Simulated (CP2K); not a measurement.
**GFN2-xTB run of CH3F (fluoromethane)**

Wanted: the energy of CH3F (fluoromethane). 

Program for the calculation: CP2K 2026.2.

**Measured values to compare with.**

NIST CCCBDB quotes, for the gas: dipole moment 1.85 D.

How close the calculation comes is told at the end.

## Step 1: The molecule

The species is CH3F (5 atoms), typed as a singlet with charge 0. SMILES: `CF`. Geometry: relaxed at PBE0-D4/def2-TZVP.

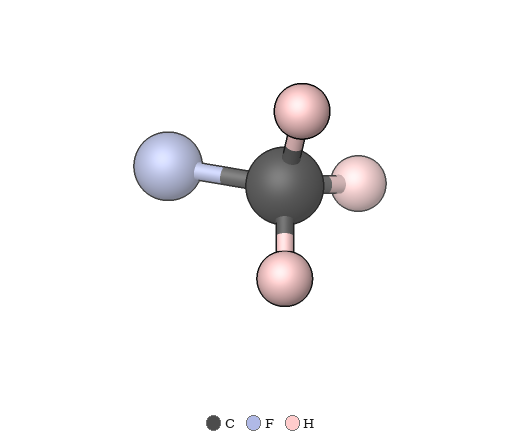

Viewed from a chosen angle; carbon dark grey, fluorine light blue, hydrogen pink.

## Step 2: The energy at GFN2-xTB

The input, gas.inp:

```
&FORCE_EVAL
    METHOD QUICKSTEP
    &DFT
        CHARGE 0
        MULTIPLICITY 1
        &QS
            METHOD XTB
            EPS_DEFAULT 1.0E-10
            &XTB
                GFN_TYPE TBLITE
                &TBLITE
                    METHOD GFN2
                &END TBLITE
                CHECK_ATOMIC_CHARGES F
            &END XTB
        &END QS
        &POISSON
            PERIODIC NONE
            POISSON_SOLVER ANALYTIC
        &END POISSON
        &SCF
            SCF_GUESS ATOMIC
            EPS_SCF 1.0E-06
            MAX_SCF 150
            ADDED_MOS 8
            &DIAGONALIZATION
                ALGORITHM STANDARD
            &END DIAGONALIZATION
            &MIXING
                METHOD DIRECT_P_MIXING
                ALPHA 0.4
            &END MIXING
        &END SCF
        &PRINT
            &MOMENTS
                PERIODIC F
                REFERENCE COM
                MAX_MOMENT 1
            &END MOMENTS
            &MO ON
                ENERGIES T
                OCCUPATION_NUMBERS T
                NDIGITS 6
                &EACH
                    QS_SCF 0
                &END EACH
                ADD_LAST NUMERIC
            &END MO
            &HIRSHFELD OFF
            &END HIRSHFELD
        &END PRINT
    &END DFT
    &SUBSYS
        &CELL
            ABC [angstrom] 12 11.5 11.8
            PERIODIC NONE
        &END CELL
        &COORD
            C      5.861600     5.740150     5.798450
            F      7.006400     4.996750     5.622050
            H      4.993600     5.080350     5.732650
            H      5.807500     6.503250     5.018650
            H      5.892500     6.215750     6.781350
        &END COORD
    &END SUBSYS
&END FORCE_EVAL
&GLOBAL
    PROJECT gas
    RUN_TYPE ENERGY
    PRINT_LEVEL MEDIUM
&END GLOBAL
```

Started as:

```bash
$ OMP_NUM_THREADS=1 cp2k.psmp -i gas.inp > gas.out 2>&1
```

Standard output:

```text
CP2K| version string:                                       CP2K version 2026.2
 CP2K| Input file name                                                   gas.inp

[... 61 lines left out ...]
 xTB| tblite SCC mixer min weight:                                     1.000E+00
[... 121 lines left out ...]
  Step     Update method      Time    Convergence         Total energy    Change
[... 14 lines left out ...]
  Repulsive potential energy:                                   0.05757574352229
[... 2 lines left out ...]
  Non-self consistent dispersion energy:                        0.00000001180567
[... 4 lines left out ...]
  Total energy:                                                -8.39306593687029
[... 13 lines left out ...]
 TB_DIPOLE| Ref. Point [Bohr]      12.23460525      10.09548847      10.77908012
[... 2 lines left out ...]
 TB_DIPOLE| Derivative [a.u.]       0.00000000       0.00000000       0.00000000
[... 46 lines left out ...]
 -------------------------------------------------------------------------------
```

It took 0.18 s on 1 thread of Arm Neoverse V2, shared host.

## Step 3: Results

At GFN2-xTB:

| quantity | value |
| --- | --- |
| total energy | -8.39307 Eh |
| dipole moment (from atomic charges alone) | 1.96 D |
| HOMO energy | -12.49 eV |
| LUMO energy | 1.33 eV |
| HOMO–LUMO gap | 13.81 eV |

What this shows: The measured dipole moment is 1.85 D (NIST CCCBDB); the computed value is 0.11 D (6 %) too high.
